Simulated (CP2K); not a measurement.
# revPBE-D3(BJ)/TZV2P-MOLOPT-PBE-GTH (core potential) run of C5H6 (2-methyl-1-buten-3-yne)

Aim: the energy change on altering one bond length of C5H6 (2-methyl-1-buten-3-yne) at revPBE-D3(BJ)/TZV2P-MOLOPT-PBE-GTH (core potential), from 2 runs. 

The calculation is run with CP2K 2026.2.

**The experiment to reproduce.**

NIST CCCBDB quotes, for the gas: dipole moment 0.51 D.

How close the calculation comes is told below.

### Step 1. The structure to begin with

C5H6 has 11 atoms, charge 0, and is taken as a singlet. SMILES: `C#CC(=C)C`. The coordinates come from a PBE0-D4/def2-TZVP relaxation.

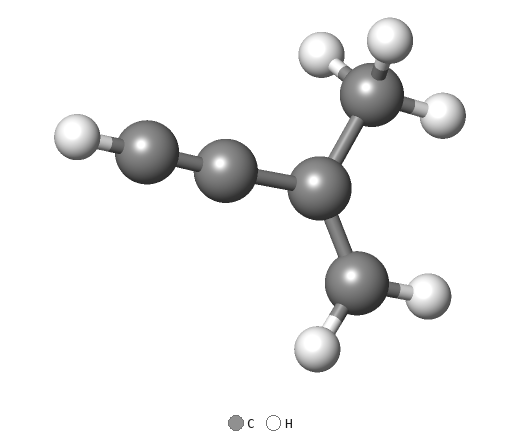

The structure, seen from a chosen angle (carbon grey, hydrogen white).

### Step 2. The energy at revPBE-D3(BJ)/TZV2P-MOLOPT-PBE-GTH (core potential)

molecule.xyz

```xyz
11

C     -1.345100     1.765600     1.023600
C     -0.786700     0.836000     0.502900
C     -0.073000    -0.237900    -0.105500
C     -0.718400    -1.309500    -0.570900
C      1.416500    -0.080200    -0.182900
H     -1.852900     2.580700     1.482100
H     -0.174900    -2.125300    -1.033200
H     -1.795300    -1.393800    -0.500600
H      1.842600     0.040200     0.816500
H      1.678700     0.815000    -0.752400
H      1.874100    -0.947800    -0.659100
```

job.inp

```
&GLOBAL
  PROJECT job
  RUN_TYPE ENERGY
  PRINT_LEVEL MEDIUM
&END GLOBAL

&FORCE_EVAL
  METHOD QS
  &DFT
    BASIS_SET_FILE_NAME BASIS_MOLOPT_UZH
    POTENTIAL_FILE_NAME POTENTIAL_UZH
    &QS
      METHOD GPW
      EPS_DEFAULT 1.0E-10
    &END QS
    &MGRID
      CUTOFF 400
      REL_CUTOFF 50
      NGRIDS 4
    &END MGRID
    &POISSON
      PERIODIC NONE
      POISSON_SOLVER MULTIPOLE
    &END POISSON
    &SCF
      SCF_GUESS ATOMIC
      EPS_SCF 1.0E-06
      MAX_SCF 40
      &OT
        MINIMIZER DIIS
        PRECONDITIONER FULL_ALL
      &END OT
      &OUTER_SCF
        EPS_SCF 1.0E-06
        MAX_SCF 5
      &END OUTER_SCF
    &END SCF
    &XC
      &XC_FUNCTIONAL
        &PBE
          PARAMETRIZATION REVPBE
        &END PBE
      &END XC_FUNCTIONAL
      &VDW_POTENTIAL
        POTENTIAL_TYPE PAIR_POTENTIAL
        &PAIR_POTENTIAL
          TYPE DFTD3(BJ)
          PARAMETER_FILE_NAME dftd3.dat
          REFERENCE_FUNCTIONAL revPBE
          R_CUTOFF 15
        &END PAIR_POTENTIAL
      &END VDW_POTENTIAL
    &END XC
    &PRINT
      &MOMENTS
        PERIODIC F
        REFERENCE COM
        MAX_MOMENT 1
      &END MOMENTS
      &MO_CUBES
        NLUMO 1
        NHOMO -1
        WRITE_CUBE F
      &END MO_CUBES
      &HIRSHFELD OFF
      &END HIRSHFELD
    &END PRINT
  &END DFT
  &SUBSYS
    &CELL
      ABC 10.7 11.7 9.5
      PERIODIC NONE
    &END CELL
    &TOPOLOGY
      COORD_FILE_NAME molecule.xyz
      COORD_FILE_FORMAT XYZ
      &CENTER_COORDINATES
      &END CENTER_COORDINATES
    &END TOPOLOGY
    &KIND C
      BASIS_SET TZV2P-MOLOPT-PBE-GTH-q4
      POTENTIAL GTH-PBE-q4
    &END KIND
    &KIND H
      BASIS_SET TZV2P-MOLOPT-PBE-GTH-q1
      POTENTIAL GTH-PBE-q1
    &END KIND
  &END SUBSYS
&END FORCE_EVAL
```

The run is started by

```
$ OMP_NUM_THREADS=1 cp2k.psmp job.inp > job.out
```

What it wrote, shortened:

```text
CP2K| version string:                                       CP2K version 2026.2
[...]
 GLOBAL| Method name                                                        CP2K
[...]
 GLOBAL| Run type                                                         ENERGY
[...]
 DFT| Spin restricted Kohn-Sham (RKS) calculation                            RKS
 DFT| Multiplicity                                                             1
[...]
 DFT| Charge                                                                   0
[...]
 FUNCTIONAL| PBE:
[...]
 QS| Method:                                                                 GPW
[...]
 QS| Density cutoff [a.u.]:                                                200.0
[...]
 QS| Relative density cutoff [a.u.]:                                        25.0
[...]
                             - Atoms:                                         11
[...]
                             - Spherical basis functions:                    229
[...]
 Number of electrons:                                                         26
[...]
     1 OT DIIS     0.15E+00    1.3     0.11881852       -29.4533540828 -2.95E+01
[...]
    23 OT DIIS     0.15E+00    1.4     0.00000061       -31.9905907023 -1.70E-10
  *** SCF run converged in    23 steps ***
[...]
  Overlap energy of the core charge distribution:               0.00001779163727
  Self energy of the core charge distribution:                -75.09640236410483
  Core Hamiltonian energy:                                     23.82627422167122
  Hartree energy:                                              30.14304297691897
  Exchange-correlation energy:                                -10.84315086766171
  Dispersion energy:                                           -0.02037246075857
  Total energy:                                               -31.99059070229767
[...]
                     Mulliken Population Analysis
 #  Atom  Element  Kind  Atomic population                           Net charge
       1     C        1          4.192069                             -0.192069
       2     C        1          4.028595                             -0.028595
       3     C        1          3.655120                              0.344880
       4     C        1          4.056917                             -0.056917
       5     C        1          3.946845                              0.053155
       6     H        2          0.946397                              0.053603
       7     H        2          1.040809                             -0.040809
       8     H        2          1.017142                             -0.017142
       9     H        2          1.030540                             -0.030540
      10     H        2          1.030401                             -0.030401
      11     H        2          1.055165                             -0.055165
 # Total charge                             26.000000                  0.000000
[...]
  Dipole moment [Debye]
    X=  0.5274955E+00 Y= -0.1837158E+00 Z= -0.1488045E+00  Total=      0.5780534
[...]
 HOMO - LUMO gap [eV] :    4.302072
 ENERGY| Total FORCE_EVAL ( QS ) energy [hartree]            -31.990590702297670
[...]
```

Wall time 34 s (1 thread of Arm Neoverse V2, shared host); peak memory 0.94 GiB.

### Step 3. The distorted shape

run.inp

```
&GLOBAL
    PROJECT run
    RUN_TYPE ENERGY
    PRINT_LEVEL MEDIUM
&END GLOBAL
&FORCE_EVAL
    METHOD QS
    &DFT
        BASIS_SET_FILE_NAME BASIS_MOLOPT_UZH
        POTENTIAL_FILE_NAME POTENTIAL_UZH
        CHARGE 0
        MULTIPLICITY 1
        &QS
            METHOD GPW
            EPS_DEFAULT 1.0E-10
        &END QS
        &MGRID
            CUTOFF 400
            REL_CUTOFF 50
            NGRIDS 4
        &END MGRID
        &POISSON
            PERIODIC NONE
            POISSON_SOLVER MULTIPOLE
        &END POISSON
        &SCF
            SCF_GUESS ATOMIC
            EPS_SCF 1.0E-06
            MAX_SCF 100
            ADDED_MOS 3
            &DIAGONALIZATION
                ALGORITHM STANDARD
            &END DIAGONALIZATION
            &MIXING
                METHOD DIRECT_P_MIXING
                ALPHA 0.4
            &END MIXING
        &END SCF
        &XC
            &XC_FUNCTIONAL
                &PBE
                    PARAMETRIZATION REVPBE
                &END PBE
            &END XC_FUNCTIONAL
            &VDW_POTENTIAL
                POTENTIAL_TYPE PAIR_POTENTIAL
                &PAIR_POTENTIAL
                    TYPE DFTD3(BJ)
                    PARAMETER_FILE_NAME dftd3.dat
                    REFERENCE_FUNCTIONAL revPBE
                    R_CUTOFF 15
                &END PAIR_POTENTIAL
            &END VDW_POTENTIAL
        &END XC
        &PRINT
            &MOMENTS
                PERIODIC F
                REFERENCE COM
                MAX_MOMENT 1
            &END MOMENTS
            &MO ON
                ENERGIES T
                OCCUPATION_NUMBERS T
                NDIGITS 6
                &EACH
                    QS_SCF 0
                &END EACH
                ADD_LAST NUMERIC
            &END MO
            &HIRSHFELD OFF
            &END HIRSHFELD
        &END PRINT
    &END DFT
    &SUBSYS
        &CELL
            ABC [angstrom] 11.1 12.2 9.8
            PERIODIC NONE
        &END CELL
        &COORD
            SCALED T
            C    0.36179131   0.64806250   0.59706561
            C    0.41209761   0.57186578   0.54393296
            C    0.50854203   0.43983094   0.45081194
            C    0.45039788   0.35199488   0.40332214
            C    0.64273122   0.45275717   0.44291398
            H    0.31604356   0.71487398   0.64385133
            H    0.49936185   0.28512602   0.35614867
            H    0.35337986   0.34508504   0.41049561
            H    0.68111860   0.46262602   0.54489357
            H    0.66635284   0.52613422   0.38480173
            H    0.68395644   0.38164242   0.39432214
        &END COORD
        &KIND C
            BASIS_SET TZV2P-MOLOPT-PBE-GTH-q4
            POTENTIAL GTH-PBE-q4
        &END KIND
        &KIND H
            BASIS_SET TZV2P-MOLOPT-PBE-GTH-q1
            POTENTIAL GTH-PBE-q1
        &END KIND
    &END SUBSYS
&END FORCE_EVAL
```

The run is started by

```
$ OMP_NUM_THREADS=1 cp2k.psmp -i run.inp -o run.out
```

What it wrote, shortened:

```text
CP2K| version string:                                       CP2K version 2026.2
[...]
 GLOBAL| Method name                                                        CP2K
[...]
 GLOBAL| Run type                                                         ENERGY
[...]
 DFT| Spin restricted Kohn-Sham (RKS) calculation                            RKS
 DFT| Multiplicity                                                             1
[...]
 DFT| Charge                                                                   0
[...]
 FUNCTIONAL| PBE:
[...]
 QS| Method:                                                                 GPW
[...]
 QS| Density cutoff [a.u.]:                                                200.0
[...]
 QS| Relative density cutoff [a.u.]:                                        25.0
[...]
                             - Atoms:                                         11
[...]
                             - Spherical basis functions:                    229
[...]
 Number of electrons:                                                         26
[...]
     1 P_Mix/Diag. 0.40E+00    1.3     0.81282992       -31.0580067040 -3.11E+01
[...]
    18 DIIS/Diag.  0.86E-06    1.4     0.00000097       -31.8849151368 -3.00E-12
  *** SCF run converged in    18 steps ***
[...]
  Overlap energy of the core charge distribution:               0.00001768294673
  Self energy of the core charge distribution:                -75.09640236410483
  Core Hamiltonian energy:                                     23.30368328702384
  Hartree energy:                                              30.58038891392511
  Exchange-correlation energy:                                -10.65358268146067
  Dispersion energy:                                           -0.01901997516253
  Total energy:                                               -31.88491513683234
[...]
  Dipole moment [Debye]
    X=  0.1431495E+01 Y= -0.1427952E+01 Z= -0.8652119E+00  Total=      2.1992764
 ENERGY| Total FORCE_EVAL ( QS ) energy [hartree]            -31.884915136832340
[...]
```

Run time: 27 s. Hardware: 1 thread of Arm Neoverse V2, shared host; peak memory 0.98 GiB.

### Step 4. Outcome

At revPBE-D3(BJ)/TZV2P-MOLOPT-PBE-GTH (core potential):

| quantity | value |
| --- | --- |
| first shape: total energy | -31.99059 Eh |
| first shape: dipole moment | 0.58 D |
| first shape: HOMO energy | -5.87 eV |
| first shape: LUMO energy | -1.56 eV |
| first shape: HOMO–LUMO gap | 4.30 eV |
| first shape: dispersion energy | -53.49 kJ/mol |
| distorted shape: total energy | -31.88492 Eh |
| distorted shape: dipole moment | 2.20 D |
| distorted shape: HOMO energy | -6.36 eV |
| distorted shape: LUMO energy | -2.49 eV |
| distorted shape: HOMO–LUMO gap | 3.87 eV |
| distorted shape: dispersion energy | -49.94 kJ/mol |
| energy change with the C2–C3 bond stretched from 1.426 to 2.139 Å | 2.876 eV |

What this shows: With the C2–C3 bond stretched from 1.426 to 2.139 Å the energy rises by 2.88 eV (66 kcal/mol). The first shape isn't relaxed at this level, so the change isn't measured from a minimum. A restricted reference can't describe the breaking bond well at this length. The measured dipole moment is 0.51 D (NIST CCCBDB); the computed value is 0.07 D (13 %) too high.
